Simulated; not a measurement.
# Rh_Be in Be3N2 (P6_3/mmc), charge +1, part 2 of 2

How does the lattice of Be3N2 (P6_3/mmc) respond to Rh_Be at charge +1, and which states lie at the filling edge? The model is a cell of 120 host atoms with 1 Be taken out and 1 Rh put in.

Plane-wave PAW DFT, PBEsol; relaxation and single points of a defect supercell at fixed charge in a uniform background.

So far: Set-up; Geometry, PBEsol.

### 2. Geometry, PBEsol (continued)

Level of this step: plane-wave PAW DFT, PBEsol; relaxation of all atoms of a defect supercell at fixed charge in a uniform background.

The steps of the relaxation (22 of 29):

```
step  energy less that of the first step (eV)  largest force component (eV/Å)
   1                                   0.0000                          9.8987
   2                                  -4.9510                          2.9649
   4                                  -6.3926                          0.3279
   5                                  -6.4292                          0.1299
   6                                  -6.4126                          0.4142
   8                                  -6.4591                          0.1014
   9                                  -6.4509                          0.3132
  10                                  -6.4919                          0.0602
  12                                  -6.5167                          0.0931
  13                                  -6.5059                          0.2057
  14                                  -6.5225                          0.0543
  16                                  -6.5236                          0.1783
  17                                  -6.5360                          0.0452
  18                                  -6.5416                          0.0526
  20                                  -6.5588                          0.0849
  21                                  -6.5585                          0.1232
  22                                  -6.5608                          0.0408
  24                                  -6.5642                          0.0658
  25                                  -6.5685                          0.0302
  26                                  -6.5686                          0.0309
  28                                  -6.5687                          0.0239
  29                                  -6.5688                          0.0048
```

Relaxation steps 6, 9, 13, 16, 21, 23 were tried and not accepted.

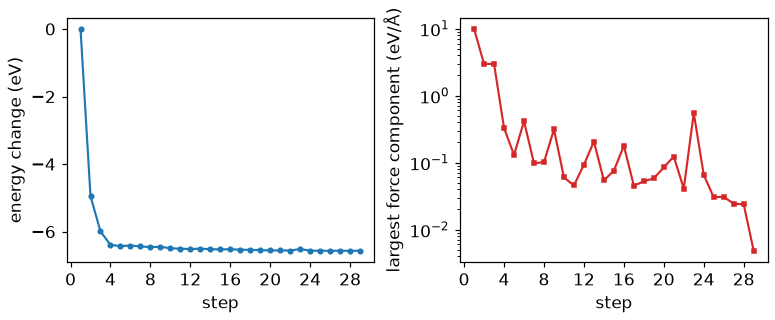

Energy and largest force along the relaxation.

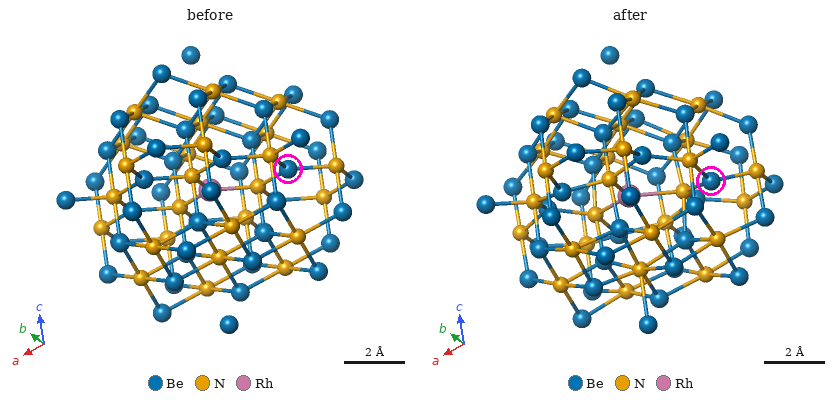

Before and after: the atoms that start within 5 Å of the centre. Be17, which moves most, is ringed if it is among them. Bonds to atoms that aren't drawn are left out.

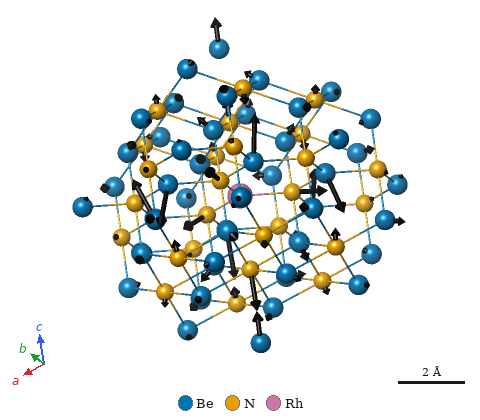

Displacements in the relaxation from the typed sites near the centre, exaggerated, the mean shift taken out; the longest in the cell stands for 0.29 Å. Bonds to atoms that aren't drawn are left out.

The atoms that moved most (Å, from the sites as typed, ahead of the random displacement, the mean shift of all atoms taken out):

| atom | dx | dy | dz | length |
| --- | --- | --- | --- | --- |
| Be17 | -0.066 | -0.063 | -0.279 | 0.293 |
| Be77 | 0.098 | -0.029 | -0.274 | 0.293 |
| Be107 | -0.026 | 0.090 | -0.276 | 0.291 |
| Be48 | -0.098 | -0.029 | 0.259 | 0.279 |
| Be108 | 0.027 | 0.089 | 0.262 | 0.278 |
| Be18 | 0.065 | -0.063 | 0.263 | 0.278 |
| N112 | 0.000 | -0.004 | -0.263 | 0.263 |
| N119 | 0.201 | 0.109 | 0.000 | 0.229 |

The largest force component ends at 0.0048 eV/Å, within the tolerance of 0.02 eV/Å. The energy fell by 6.57 eV, counted from the randomly displaced start.

Neighbours of Rh106 at the end:

```
atom  distance (Å)
N118         1.855
N119         1.855
 N30         1.860
Be95         2.390
Be94         2.391
 Be6         2.408
Be97         2.425
Be98         2.426
 Be9         2.442
```

### 3. Single point on the relaxed structure

The relaxed structure is kept and the sampling changed to a 2×2×2 shifted mesh. This run also reports how far each state near the gap is spread.

The sampling is now a 2×2×2 shifted mesh.

The input, qp1.point/input.yaml:

```yaml
crystal:
  checkpoint: "../qp1.relax.run"
  host: checkpoint
total_charge: 1
basis:
  ecutwfc: 420
  xc_grid: 2
hamiltonian:
  xc: pbesol
kpoints:
  mp_grid: { grid: [2, 2, 2], shift: [0.5, 0.5, 0.5] }
scf:
  occupations: { method: fermi_dirac, width: 0.01 }
  max_iter: 80
output:
  forces: true
  eigenvalues: true
  charged_corrections:
    epsilon: [4.54, 4.54, 5.47]
    static_epsilon: [11.71, 11.71, 32.82]
    defect_position: [0.5, 0.5, 0.75]
  eigenstates: { localisation: true }
  populations: true
  band_densities: [{ bands: [v1, v1] }, { bands: [c1, c1] }]
  write_density: true
  write_potential: true
  volumetric_format: npy
checkpoint:
  read: "../qp1.relax.run"
  write: "../qp1.point.run"
  compress: false
  write_wavefunctions: false
  write_every: 100000
```

Command:

```
dft run input.yaml --threads 8 --pin off --max-ram 22609MiB --backend cpu --events-out ev --progress --plain --runs-dir out
```

Numbers of over 12 decimals in the logs are rounded to 6 here.

What it wrote:

```text
[...]
crystal.checkpoint: the structure is that of <dir>, a `relax` run, at its step 29: its result, under pbesol at a charge of 1 e; 120 atoms read, 0 with a starting moment; crystal.structure_sha256 for this input is
[...]
Crystal: 120 atoms, lattice volume = 812.349 Å³
Basis set: ecut = 420 eV, 15933 PW (Γ), exchange–correlation on 144×144×144 points (8 copies of the dense FFT grid, shifted against one another)
Bands: 319, of which v1, the nominal top of the filled ones, is band 199 counted from 1 (198 counted from 0)
Symmetry: 1 space group operations
[...]
k-points: 4 of 8 (time reversal used)
[...]
Stability of the state it starts from, as read at its close in the unpolarized treatment: not read negative (Ritz values of 1 − χ₀K, real part plus size of imaginary part, from 1.2 to 1.9, by its mixing steps under no symmetry)
[...]
iter 1 solved again at ethr=4.32e-7 eV; its pass at ethr=3.10e-3 eV (dr2=1.72e-3 eV) is discarded
[...]
SCF iter   6: F=-31056.892464 eV  HF=-31056.892464 eV  |F-HF|=4.35e-9  |Δ(HF+E_count)|=   1.76e-8  Δρ=9.88e-7  dr2=6.62e-9  ethr=1.96e-11  ⟨swp⟩=19.0  Hψ=9536  notcnv=0
SCF 1 converged in 6 iterations: F = -31056.892464 eV  dr2 = 6.62e-9
[...]
SCF converged after 6 iterations
Free energy (F): -31056.892464 eV
[...]
Internal energy: -31056.892464 eV  (E = F + TS)
E sigma→0 (E₀):  -31056.892464 eV
Fermi energy:    9.689671 eV
[...]
--- Forces (eV/Å), atoms counted from 1 ---
  atom   1  Be     0.00060366    -0.00287664    -0.00034046
  atom   2  Be    -0.00080141    -0.00512009     0.00180523
  [... 3 atoms left out ...]
  atom   6  Be     0.00229620     0.00233910     0.00997801
  [... 2 atoms left out ...]
  atom   9  Be    -0.00044013     0.00660854    -0.01186501
  [... 20 atoms left out ...]
  atom  30  N     -0.00141593     0.00868859    -0.00447995
  [... 63 atoms left out ...]
  atom  94  Be     0.00586934     0.00097206    -0.00028285
  atom  95  Be    -0.00399907    -0.00101403    -0.00141255
  [... 1 atom left out ...]
  atom  97  Be     0.00377119     0.00103204    -0.00087564
  atom  98  Be    -0.00538504     0.00312089     0.00011906
  [... 7 atoms left out ...]
  atom 106  Rh     0.00153942    -0.12274429    -0.00228216
  [... 11 atoms left out ...]
  atom 118  N      0.05008903     0.02897479    -0.00483511
  atom 119  N     -0.05292659     0.02946533    -0.01138157
  [... 1 atom left out ...]
  max |Σ_I F_I| component: 1.01e-5 eV/Å
[...]
F Makov-Payne    = n/a  (the rows are of the electrons' constant alone; dft place-levels tells what screens the charge)
[...]
--- Band table (eV) ---
[...]
[... further k-points left out ...]
--- Löwdin populations: 120 sites ---
  site symbol       q [e]
     0     Be      0.5181
     1     Be      0.5198
  [... 3 atoms left out ...]
     5     Be      0.5136
  [... 2 atoms left out ...]
     8     Be      0.5117
  [... 20 atoms left out ...]
    29      N      6.4211
  [... 63 atoms left out ...]
    93     Be      0.5139
    94     Be      0.5140
  [... 1 atom left out ...]
    96     Be      0.5118
    97     Be      0.5118
  [... 7 atoms left out ...]
   105     Rh     16.5703
  [... 11 atoms left out ...]
   117      N      6.4189
   118      N      6.4191
  [... 1 atom left out ...]
  spilling = 0.046754 (of n_electrons = 398.000000)
--- Band densities, each state counted as filled ---
  window                                       electrons  max residual (eV)  cut levels
  bands: [v1, v1]                               2.000000            7.8e-10           0
  bands: [c1, c1]                               2.000000             1.9e-5           0
```

The job ended after 90 s (8 threads of Arm Neoverse V2, shared host; peak memory 4.8 GiB).

Reading the cycles: dr2 is the Hartree energy of the density residual (eV), the measure of convergence; HF is the Harris–Foulkes estimate of the energy, which meets the free energy F at convergence.

Under PBEsol at a 2×2×2 shifted mesh the largest force component on this structure is 0.12 eV/Å, so it isn't at rest in these settings.

From eigenstates.tsv, first k-point; energies on the run's zero. The participation number counts the atoms that a state is spread over, of 120; bands count from 0.

```
spin  band  energy (eV)  occupation  participation  largest share on  share
both   193        7.762        2.00           46.3               N25   0.06
both   194        7.830        2.00           34.0              N116   0.10
both   195        8.063        2.00           40.6               N85   0.06
both   196        8.264        2.00            4.7             Rh106   0.43
both   197        8.313        2.00            5.3             Rh106   0.41
both   198        9.469        2.00            5.0             Rh106   0.39
both   199        9.919        0.00            4.9             Rh106   0.40
both   200        9.995        0.00            4.8             Rh106   0.41
both   201       12.655        0.00          107.4              Be16   0.02
both   202       12.731        0.00           87.9              Be43   0.02
both   203       12.852        0.00           86.8              Be13   0.02
```

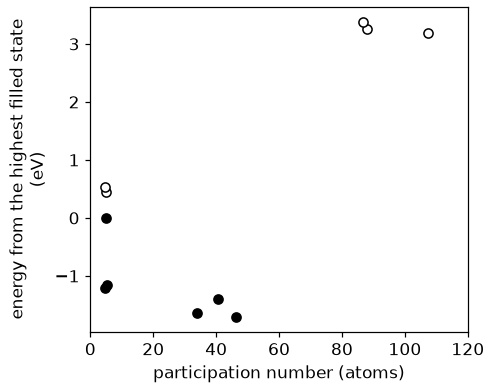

States next to the filling edge at the first k-point: energy against spread. Filled marks are occupied, open marks empty.

Under PBEsol at the first k-point of a 2×2×2 shifted mesh, the highest filled state is spread over 5 of 120 atoms, and the lowest empty one, 0.45 eV above it, is spread over 5 of 120 atoms.

Valence electrons by atom (Löwdin), nearest atoms first, with the excess over far atoms of the same element, which can also hold differences between inequivalent host sites (the log counts sites from 0):

| atom | distance from the centre (Å) | electrons | excess |
| --- | --- | --- | --- |
| Rh106 | 0.04 | 16.570 | - |
| N30 | 1.84 | 6.421 | -0.409 |
| N119 | 1.86 | 6.419 | -0.411 |
| N118 | 1.87 | 6.419 | -0.411 |
| Be9 | 2.41 | 0.512 | -0.006 |
| Be98 | 2.41 | 0.512 | -0.006 |
| Be6 | 2.41 | 0.514 | -0.004 |
| Be95 | 2.41 | 0.514 | -0.004 |

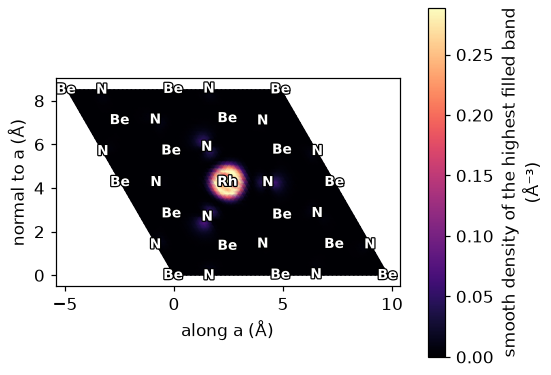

Smooth density of the highest filled band in the ab plane at fractional z = 0.750, through the centre, with atoms of Be and N and Rh within 0.45 Å of it.

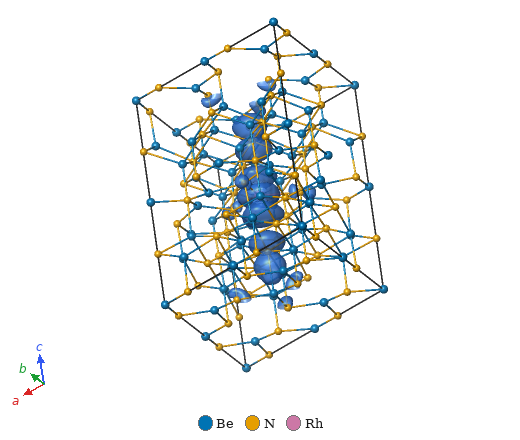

Surface of smooth density of the highest filled band = 0.026 Å⁻³, which holds about 70 % of the integral of its size. Rh lies hidden behind other atoms in this view.

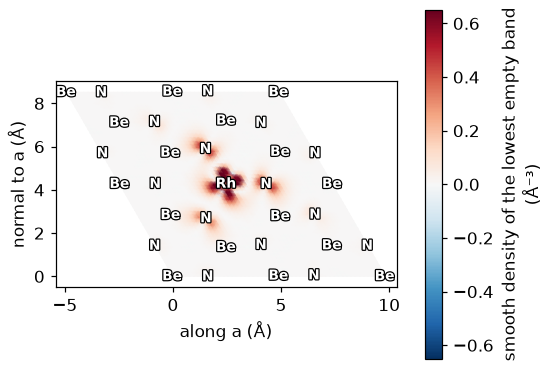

Smooth density of the lowest empty band in the ab plane at fractional z = 0.750, through the centre, with atoms of Be and N and Rh within 0.45 Å of it.

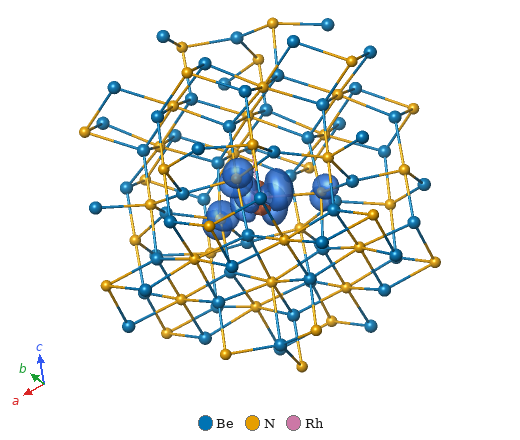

Surfaces of smooth density of the lowest empty band = ±0.097 Å⁻³, which hold about 50 % of the integral of its size. The two colours are the two signs. Atoms within 5.5 Å of the centre are drawn.

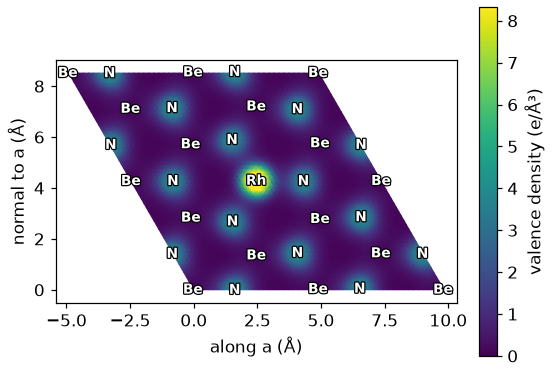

Valence density in the ab plane at fractional z = 0.750, through the centre, with atoms of Be and N and Rh within 0.45 Å of it. It is the smooth field of the valence electrons, not physical close to the nuclei.

From the caveats of place-levels on the PBEsol run of this state at a 2×2×2 shifted mesh, each cut to its opening words:

- charge +1: its displacements don't fall off away from the defect: farther atoms stand 0.11 Å off the host's places

### 4. Outcome

| Property | Result |
| --- | --- |
| charge | +1 |
| total moment | none, the run has no spin polarisation |
| energy over the lowest state of this charge, uncorrected | 0.18 eV |
| energy gained in the first finished relaxation of this state as set up | 6.57 eV, from the randomly displaced start |
| largest displacement from the ideal sites | 0.29 Å |
| neighbours of Rh106 | N 1.86, N 1.86, N 1.86, Be 2.39, Be 2.39, Be 2.41, Be 2.42, Be 2.43, Be 2.44 Å |
| correction by place-levels, image charge and alignment (PBEsol) | 0.53 eV |
| move of Rh106 off its site | 0.04 Å |
| highest filled state at the first k-point | spread over 5 of 120 atoms |
| lowest empty state at the first k-point | 0.45 eV above it, spread over 5 of 120 atoms |

**Reading.** At charge +1 the cell relaxes by 6.57 eV from its start (a figure that depends in part on that start) in its first finished relaxation; after the last one (PBEsol) atoms stand up to 0.29 Å from the ideal sites; at the first k-point the highest filled state is spread over 5 of 120 atoms and the lowest empty one lies 0.45 eV above it. place-levels (PBEsol) holds charge +1 at 2 μB (lowest), 0 μB (0.20 eV over the lowest) and 4 μB (1.37 eV over the lowest), and puts (+2/+1) at 0.95 eV and (+1/0) at 1.46 eV above the valence top, with a gap of 3.25 eV. Another run of this charge, with another spin or start, lies 0.18 eV lower under PBEsol at a 2×2×2 shifted mesh, a margin that sampling or further relaxation can turn. The energy fell by 6.569 eV from the randomly displaced start; against the sites as typed, Be17 ends farthest off, by 0.29 Å, once the mean shift is taken out. Limits: PBEsol makes the gap too small and tends to spread out bound carriers; spin–orbit coupling, which can matter with heavy atoms, is left out; force components of up to 0.12 eV/Å remain in a run at the final settings.

[Logs are printed without paths, hosts, clocks, repeated set-up lines and the standing remarks that a program may print on its own settings, such as how far it seeks lower states.]

[Hosts, paths, dates, database ids (printed as entryN), source tags and the programs' standing remarks are cut or masked in the printed files.]

[A defect's name tells the site on which it was built; relaxed atoms can leave that site.]

[For some hosts the program warned that the k-mesh of the response run may be too coarse for force constants and the static dielectric constant; such warnings are not shown here.]
